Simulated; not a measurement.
Geometry relaxation of Al₃Ni₅ (part 1 of 2)

The run: geometry relaxation of Al₃Ni₅ (Cmmm, 8 atoms in the cell). Method and program: DFT PBEsol, scalar-relativistic, plane waves, PAW, no spin polarisation.

The structure derives from a Materials Project entry. It belongs to a series of runs on one base structure; here: cell and atoms relaxed tightly for response. Figures and captions count atoms from 1; the log counts them from 0 in places.

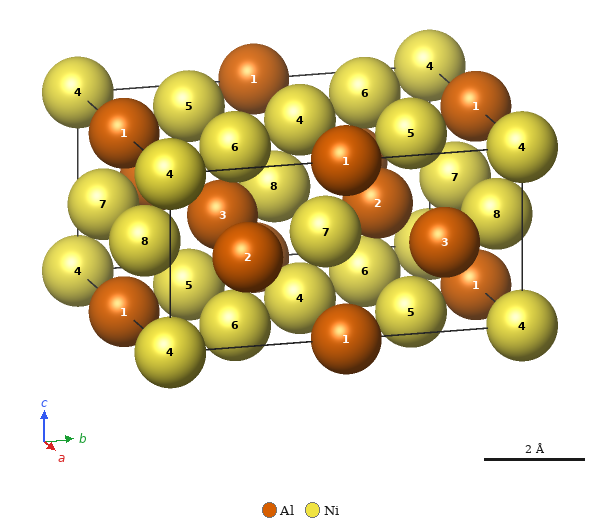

*The input geometry (spheres-only view of the cell 2 times as large as that of the calculation, set on its symmetry axes, seen slightly off an axis; atoms are numbered from 1 in the order of the input). An atom can appear more than once, as a periodic image.*

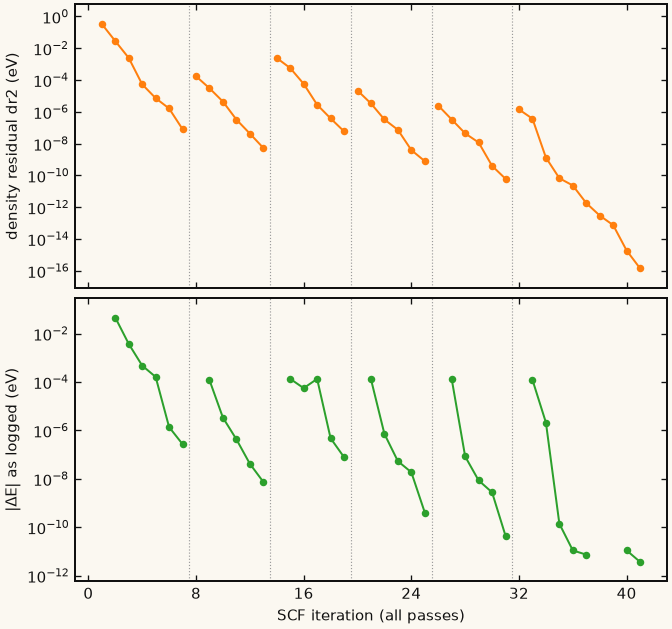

*Convergence of the self-consistent field: density residual dr2 and size of the energy change against the SCF iteration. The dotted lines part the SCF passes of the relaxation: geometry steps, rejected trials and re-solves on a re-selected basis.*

The 6 passes take 6 to 10 iterations each, 41 in all.

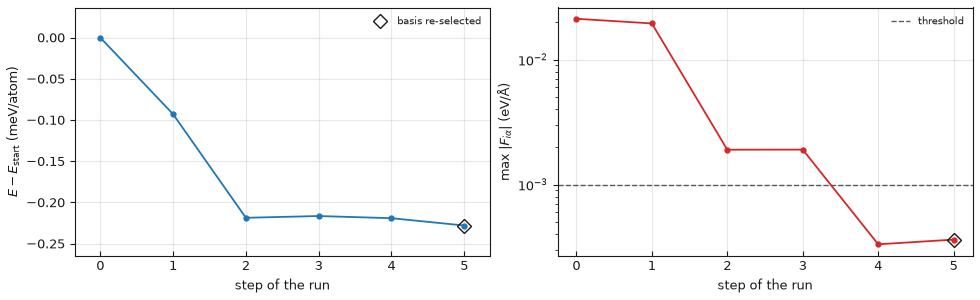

*Progress of the relaxation, step by step (the first geometry is step 0 here and step 1 in the log).*

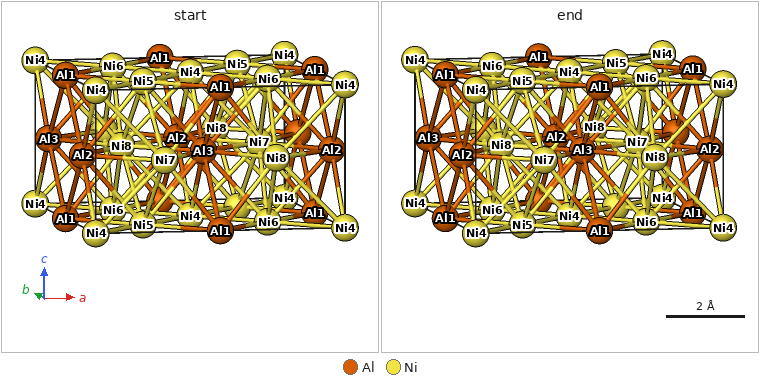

*Before (left) and after (right) the relaxation, at one scale (ball-and-stick view of the cell 2 times as large as that of the calculation, set on its symmetry axes, seen slightly off an axis).*

Over 4 geometry steps the energy falls by 0.2 meV per atom. Largest force component: 0.021 eV/Å at the start, 0.00036 eV/Å at the end. Pressure: 0.29 GPa at the start and 0.00 GPa at the end. The largest moves relative to the cell, 0.004 Å, are those of Al2 and Al3. By element the largest moves are Al 0.004 Å, Ni 0.001 Å. The volume changes by +0.1 %, with a 6.587 → 6.539 Å (−0.7 %), b 7.384 → 7.420 Å (+0.5 %), c 3.720 → 3.734 Å (+0.4 %). Distances before and after: Al2–Ni4 2.471 → 2.484 Å, Ni5–Ni7 2.626 → 2.638 Å, Al1–Al2 2.779 → 2.789 Å. The space group stays Cmmm (No. 65). A last SCF at the same geometry on a re-selected plane-wave basis shifts the energy by next to nothing (0.0 meV per atom). (Atoms are counted from 1 in the order of the input.)

The input that produced these results follows, with the program's output.

Input file:
```yaml
crystal:
  lattice:
    - [3.2933322766, -3.6919375978, 0.0]
    - [3.2933322766, 3.6919375978, 0.0]
    - [0.0, 0.0, 3.720354567]
  atoms:
    - { symbol: Al, position: [0.5, 0.5, 0.0] }
    - { symbol: Al, position: [0.7796888787, 0.2203111213, 0.5] }
    - { symbol: Al, position: [0.2203111213, 0.7796888787, 0.5] }
    - { symbol: Ni, position: [0.0, 0.0, 0.0] }
    - { symbol: Ni, position: [0.0, 0.5, 0.0] }
    - { symbol: Ni, position: [0.5, 0.0, 0.0] }
    - { symbol: Ni, position: [0.2762373067, 0.2762373067, 0.5] }
    - { symbol: Ni, position: [0.7237626933, 0.7237626933, 0.5] }
basis:
  ecutwfc: 420
kpoints:
  mp_grid: { grid: [8, 8, 10] }
hamiltonian:
  xc: pbesol
scf:
  occupations: { method: fermi_dirac, width: 0.15 }
output:
  forces: true
  stress: true
  eigenvalues: true
relax:
  adjacent_minimum: "off"
  f_tol: 0.001
  max_steps: 60
  cell: { stress_tol: 0.01 }
```

Run as:
```bash
dft run input.yaml --threads 4 --pin off --max-ram 12288MiB --backend cpu --events-out ev --progress --plain --runs-dir out
```

Output:
```
band count auto-derived: 61 (N_el = 99.0; filled up to band 50; 60 by the electrons, moments and atoms)
Engine: dft, x86_64-unknown-linux-gnu
Pseudopotentials: kind: paw
Pseudopotential: Al, paw, valence charge 3, recommended cutoff 420 eV (normal), Al.paw
Pseudopotential: Ni, paw, valence charge 18, recommended cutoff 420 eV (normal), Ni.paw
Functional definition: PBEsol
  exchange = pbesol_x
  correlation = pbesol_c
Crystal: 8 atoms, lattice volume = 90.470 Å³
Basis set: ecut = 420 eV, 1779 PW (Γ), exchange–correlation on 72×72×50 points (8 copies of the dense FFT grid, shifted against one another)
Bands: 61, of which v1, the nominal top of the filled ones, is band 50 counted from 1 (49 counted from 0)
Symmetry: 8 space group operations
Space group: Cmmm (ITA 65), of the structure as read, at distance tolerance 4.5e-5 Å
k-points: 126 of 640
Non-local potential: Al, projectors of the file, l = 0: 2, l = 1: 2, l = 2: 1
Non-local potential: Ni, projectors of the file, l = 0: 3, l = 1: 2, l = 2: 3, l = 3: 1
PAW form: soft (Blöchl's): semilocal exchange-correlation on the pseudo side does not see the compensation charge
PAW frozen core: Al, regenerated for the run's functional, and the local potential with it (the file was generated under x = pbe(κ = 0.804, μ = 0.2195149727645171), c = pbe(β = 0.06672455060314922))
PAW frozen core: Ni, regenerated for the run's functional, and the local potential with it (the file was generated under x = pbe(κ = 0.804, μ = 0.2195149727645171), c = pbe(β = 0.06672455060314922))
PAW one-centre angular grid: Al, 110 points (default); XC on 64 Gauss nodes
PAW one-centre angular grid: Ni, 590 points (default); XC on 64 Gauss nodes
Initial density: superposition of atomic densities (neutral atoms: chi_scale 0, normalization atom), corrected by the library's trained network
Initial wavefunctions: pseudopotential atomic-orbital guess
Functional: x = pbesol(κ = 0.804, μ = 0.12345679012345678), c = pbesol(β = 0.046)
SCF iter   1: F=—  HF=-30603.306151 eV  |F-HF|=—  |Δ(HF+E_count)|=         —  Δρ=2.49e-2  dr2=3.33e-1  ethr=1.77e-3  ⟨swp⟩=6.0  Hψ=29296  notcnv=0  defer=40
preconditioner: auto → Kerker (q_TF=auto, 2.770 Å⁻¹)  [metal: Δε(μ)=0.003 eV  Ē_g=7.246 eV  σ=0.150 eV  W_gap=0.00  n_scr=34 (ndim 8)  ℏωp=30.0 eV  f_vac=0.000  D(μ)=3.68/eV (n_scr^D=30)]
SCF iter   2: F=—  HF=-30603.260340 eV  |F-HF|=—  |Δ(HF+E_count)|=   4.58e-2  Δρ=6.51e-3  dr2=2.80e-2  ethr=3.37e-4  ⟨swp⟩=2.9  Hψ=15085  notcnv=0  defer=187
SCF iter   3: F=—  HF=-30603.256608 eV  |F-HF|=—  |Δ(HF+E_count)|=   3.73e-3  Δρ=1.65e-3  dr2=2.44e-3  ethr=2.83e-5  ⟨swp⟩=1.0  Hψ=7505  notcnv=0  defer=187
SCF iter   4: F=—  HF=-30603.256136 eV  |F-HF|=—  |Δ(HF+E_count)|=   4.72e-4  Δρ=3.02e-4  dr2=5.32e-5  ethr=2.46e-6  ⟨swp⟩=2.2  Hψ=11117  notcnv=0  defer=187
SCF iter   5: F=—  HF=-30603.256297 eV  |F-HF|=—  |Δ(HF+E_count)|=   1.61e-4  Δρ=8.71e-5  dr2=7.21e-6  ethr=5.37e-8  ⟨swp⟩=2.2  Hψ=12180  notcnv=0  defer=187
SCF iter   6: F=—  HF=-30603.256295 eV  |F-HF|=—  |Δ(HF+E_count)|=   1.36e-6  Δρ=4.39e-5  dr2=1.61e-6  ethr=7.28e-9  ⟨swp⟩=2.5  Hψ=12218  notcnv=0  defer=187
SCF iter   7: F=-30603.256295 eV  HF=-30603.256295 eV  |F-HF|=8.17e-8  |Δ(HF+E_count)|=   2.68e-7  Δρ=1.09e-5  dr2=8.01e-8  ethr=1.01e-10  ⟨swp⟩=7.7  Hψ=36410  notcnv=0
SCF 1 converged in 7 iterations: F = -30603.256295 eV  dr2 = 8.01e-8
  greatest PAW one-centre occupation: 1.001 electrons in one spin orbital (limit 2), on the Ni atom at site 4 (counted from 0), in its partial waves of l = 1
relax step   1: F+E_penalty+E_count = -30603.25629510 eV  Δ(F+E_penalty+E_count) = +0.000e0 eV  max|allowed force component| = 2.128e-2 eV/Å  Δτ_max = 0.0000 Å  P = +0.291 GPa  Ω = 90.470 Å³  (7 SCF iters, dr2 threshold 1.00e-7 eV, accepted)
Crystal: 8 atoms, lattice volume = 90.551 Å³
Basis set: ecut = 420 eV, 1783 PW (Γ), exchange–correlation on 72×72×50 points (8 copies of the dense FFT grid, shifted against one another)
Initial density: handed on by an earlier stage of this run
Initial wavefunctions: those handed on with the density
iter 1 solved again at ethr=1.91e-7 eV; its pass at ethr=3.10e-3 eV (dr2=1.89e-4 eV) is discarded
SCF iter   1: F=—  HF=-30603.256923 eV  |F-HF|=—  |Δ(HF+E_count)|=         —  Δρ=4.89e-4  dr2=1.72e-4  ethr=1.91e-7  ⟨swp⟩=2.0  Hψ=31250  notcnv=0
preconditioner: auto → Kerker (q_TF=auto, 2.769 Å⁻¹)  [metal: Δε(μ)=0.007 eV  Ē_g=7.288 eV  σ=0.150 eV  W_gap=0.01  n_scr=34 (ndim 8)  ℏωp=30.0 eV  f_vac=0.000  D(μ)=3.65/eV (n_scr^D=30)]
SCF iter   2: F=—  HF=-30603.257042 eV  |F-HF|=—  |Δ(HF+E_count)|=   1.19e-4  Δρ=1.76e-4  dr2=3.02e-5  ethr=1.74e-7  ⟨swp⟩=1.0  Hψ=7686  notcnv=0
SCF iter   3: F=—  HF=-30603.257039 eV  |F-HF|=—  |Δ(HF+E_count)|=   3.34e-6  Δρ=6.17e-5  dr2=4.37e-6  ethr=3.05e-8  ⟨swp⟩=1.0  Hψ=7686  notcnv=0
iter 4 did not close the SCF: its close was put off for the readings that it lacked (scf_convergence_deferred on its scf_iter line)
SCF iter   4: F=-30603.257038 eV  HF=-30603.257038 eV  |F-HF|=2.36e-7  |Δ(HF+E_count)|=   4.26e-7  Δρ=1.79e-5  dr2=3.24e-7  ethr=4.41e-9  ⟨swp⟩=1.8  Hψ=11655  notcnv=0
iter 5 did not close the SCF: its close was put off for the readings that it lacked (scf_convergence_deferred on its scf_iter line)
SCF iter   5: F=-30603.257038 eV  HF=-30603.257038 eV  |F-HF|=4.49e-8  |Δ(HF+E_count)|=   4.15e-8  Δρ=8.82e-6  dr2=4.25e-8  ethr=3.28e-10  ⟨swp⟩=2.3  Hψ=12465  notcnv=0
SCF iter   6: F=-30603.257038 eV  HF=-30603.257038 eV  |F-HF|=3.95e-9  |Δ(HF+E_count)|=   7.40e-9  Δρ=2.35e-6  dr2=5.32e-9  ethr=4.29e-11  ⟨swp⟩=2.1  Hψ=23457  notcnv=0
SCF 2 converged in 6 iterations: F = -30603.257038 eV  dr2 = 5.32e-9
  greatest PAW one-centre occupation: 1.001 electrons in one spin orbital (limit 2), on the Ni atom at site 5 (counted from 0), in its partial waves of l = 1
relax step   2: F+E_penalty+E_count = -30603.25703814 eV  Δ(F+E_penalty+E_count) = -7.430e-4 eV  max|allowed force component| = 1.953e-2 eV/Å  Δτ_max = 0.0005 Å  P = +0.121 GPa  Ω = 90.551 Å³  energy of the carried Pulay correction = -2.921e-5 eV  (6 SCF iters, dr2 threshold 7.49e-7 eV, accepted)
Crystal: 8 atoms, lattice volume = 90.541 Å³
iter 1 solved again at ethr=2.43e-6 eV; its pass at ethr=3.10e-3 eV (dr2=2.41e-3 eV) is discarded
SCF iter   1: F=—  HF=-30603.258100 eV  |F-HF|=—  |Δ(HF+E_count)|=         —  Δρ=1.68e-3  dr2=2.41e-3  ethr=2.43e-6  ⟨swp⟩=2.0  Hψ=35091  notcnv=0
preconditioner: auto → Kerker (q_TF=auto, 2.769 Å⁻¹)  [metal: Δε(μ)=0.001 eV  Ē_g=7.293 eV  σ=0.150 eV  W_gap=0.00  n_scr=34 (ndim 8)  ℏωp=30.0 eV  f_vac=0.000  D(μ)=3.71/eV (n_scr^D=34)]
SCF iter   2: F=—  HF=-30603.257966 eV  |F-HF|=—  |Δ(HF+E_count)|=   1.34e-4  Δρ=6.90e-4  dr2=5.61e-4  ethr=2.43e-6  ⟨swp⟩=1.0  Hψ=7686  notcnv=0
SCF iter   3: F=—  HF=-30603.257911 eV  |F-HF|=—  |Δ(HF+E_count)|=   5.53e-5  Δρ=1.81e-4  dr2=5.70e-5  ethr=5.66e-7  ⟨swp⟩=1.0  Hψ=7686  notcnv=0
SCF iter   4: F=—  HF=-30603.258044 eV  |F-HF|=—  |Δ(HF+E_count)|=   1.33e-4  Δρ=6.25e-5  dr2=2.77e-6  ethr=5.76e-8  ⟨swp⟩=1.3  Hψ=7815  notcnv=0
SCF iter   5: F=—  HF=-30603.258044 eV  |F-HF|=—  |Δ(HF+E_count)|=   4.71e-7  Δρ=2.67e-5  dr2=3.83e-7  ethr=2.80e-9  ⟨swp⟩=2.0  Hψ=12482  notcnv=0
SCF iter   6: F=-30603.258044 eV  HF=-30603.258044 eV  |F-HF|=4.67e-8  |Δ(HF+E_count)|=   7.77e-8  Δρ=8.10e-6  dr2=5.85e-8  ethr=2.62e-10  ⟨swp⟩=5.6  Hψ=32901  notcnv=0
SCF 3 converged in 6 iterations: F = -30603.258044 eV  dr2 = 5.85e-8
relax step   3: F+E_penalty+E_count = -30603.25804358 eV  Δ(F+E_penalty+E_count) = -1.005e-3 eV  max|allowed force component| = 1.904e-3 eV/Å  Δτ_max = 0.0037 Å  P = +0.125 GPa  Ω = 90.541 Å³  energy of the carried Pulay correction = -2.571e-5 eV  (6 SCF iters, dr2 threshold 2.59e-7 eV, accepted)
Crystal: 8 atoms, lattice volume = 90.638 Å³
iter 1 solved again at ethr=2.70e-8 eV; its pass at ethr=3.10e-3 eV (dr2=2.67e-5 eV) is discarded
SCF iter   1: F=—  HF=-30603.257899 eV  |F-HF|=—  |Δ(HF+E_count)|=         —  Δρ=1.84e-4  dr2=2.17e-5  ethr=2.70e-8  ⟨swp⟩=2.0  Hψ=31487  notcnv=0
preconditioner: auto → Kerker (q_TF=auto, 2.769 Å⁻¹)  [metal: Δε(μ)=0.006 eV  Ē_g=7.282 eV  σ=0.150 eV  W_gap=0.01  n_scr=34 (ndim 8)  ℏωp=30.0 eV  f_vac=0.000  D(μ)=3.71/eV (n_scr^D=34)]
SCF iter   2: F=—  HF=-30603.258028 eV  |F-HF|=—  |Δ(HF+E_count)|=   1.29e-4  Δρ=6.18e-5  dr2=3.32e-6  ethr=2.19e-8  ⟨swp⟩=1.0  Hψ=7686  notcnv=0
SCF iter   3: F=—  HF=-30603.258027 eV  |F-HF|=—  |Δ(HF+E_count)|=   7.11e-7  Δρ=1.54e-5  dr2=3.27e-7  ethr=3.36e-9  ⟨swp⟩=1.0  Hψ=7689  notcnv=0
SCF iter   4: F=—  HF=-30603.258027 eV  |F-HF|=—  |Δ(HF+E_count)|=   5.31e-8  Δρ=8.84e-6  dr2=7.33e-8  ethr=3.30e-10  ⟨swp⟩=2.1  Hψ=10731  notcnv=0
iter 5 did not close the SCF: its close was put off for the readings that it lacked (scf_convergence_deferred on its scf_iter line)
SCF iter   5: F=-30603.258027 eV  HF=-30603.258027 eV  |F-HF|=3.10e-9  |Δ(HF+E_count)|=   1.85e-8  Δρ=2.40e-6  dr2=3.89e-9  ethr=7.40e-11  ⟨swp⟩=2.1  Hψ=9176  notcnv=0
SCF iter   6: F=-30603.258027 eV  HF=-30603.258027 eV  |F-HF|=8.19e-10  |Δ(HF+E_count)|=  4.00e-10  Δρ=1.05e-6  dr2=7.82e-10  ethr=3.93e-12  ⟨swp⟩=2.0  Hψ=24187  notcnv=0
SCF 4 converged in 6 iterations: F = -30603.258027 eV  dr2 = 7.82e-10
relax step   4: F+E_penalty+E_count = -30603.25802692 eV  Δ(F+E_penalty+E_count) = +1.666e-5 eV  max|allowed force component| = 1.908e-3 eV/Å  Δτ_max = 0.0003 Å  P = -0.073 GPa  Ω = 90.638 Å³  energy of the carried Pulay correction = -6.049e-5 eV  (6 SCF iters, dr2 threshold 4.94e-8 eV, accepted)
Crystal: 8 atoms, lattice volume = 90.603 Å³
iter 1 solved again at ethr=3.18e-9 eV; its pass at ethr=3.10e-3 eV (dr2=3.14e-6 eV) is discarded
SCF iter   1: F=—  HF=-30603.257917 eV  |F-HF|=—  |Δ(HF+E_count)|=         —  Δρ=6.51e-5  dr2=2.46e-6  ethr=3.18e-9  ⟨swp⟩=2.0  Hψ=31470  notcnv=0
preconditioner: auto → Kerker (q_TF=auto, 2.769 Å⁻¹)  [metal: Δε(μ)=0.007 eV  Ē_g=7.284 eV  σ=0.150 eV  W_gap=0.01  n_scr=34 (ndim 8)  ℏωp=30.0 eV  f_vac=0.000  D(μ)=3.70/eV (n_scr^D=34)]
SCF iter   2: F=—  HF=-30603.258048 eV  |F-HF|=—  |Δ(HF+E_count)|=   1.31e-4  Δρ=2.05e-5  dr2=3.26e-7  ethr=2.49e-9  ⟨swp⟩=2.7  Hψ=10815  notcnv=0
SCF iter   3: F=—  HF=-30603.258048 eV  |F-HF|=—  |Δ(HF+E_count)|=   8.29e-8  Δρ=5.53e-6  dr2=4.36e-8  ethr=3.30e-10  ⟨swp⟩=1.2  Hψ=7969  notcnv=0
iter 4 did not close the SCF: its close was put off for the readings that it lacked (scf_convergence_deferred on its scf_iter line)
SCF iter   4: F=-30603.258048 eV  HF=-30603.258048 eV  |F-HF|=9.72e-9  |Δ(HF+E_count)|=   8.51e-9  Δρ=3.11e-6  dr2=1.17e-8  ethr=4.40e-11  ⟨swp⟩=2.5  Hψ=11026  notcnv=0
iter 5 did not close the SCF: its close was put off for the readings that it lacked (scf_convergence_deferred on its scf_iter line)
SCF iter   5: F=-30603.258048 eV  HF=-30603.258048 eV  |F-HF|=3.09e-10  |Δ(HF+E_count)|=   2.73e-9  Δρ=6.00e-7  dr2=3.94e-10  ethr=1.19e-11  ⟨swp⟩=1.8  Hψ=8248  notcnv=0
SCF iter   6: F=-30603.258048 eV  HF=-30603.258048 eV  |F-HF|=7.28e-11  |Δ(HF+E_count)|=  4.37e-11  Δρ=3.23e-7  dr2=6.07e-11  ethr=1.00e-12  ⟨swp⟩=1.9  Hψ=22372  notcnv=0
SCF 5 converged in 6 iterations: F = -30603.258048 eV  dr2 = 6.07e-11
```

Time and hardware: the PBEsol cell relaxation behind this (8 atoms in its input) took 36 s (wall time) on 4 threads of virtual AMD Turin (Zen 5), with a peak memory of 0.86 GiB. The host was shared, so the time is rough. The program was a development build.
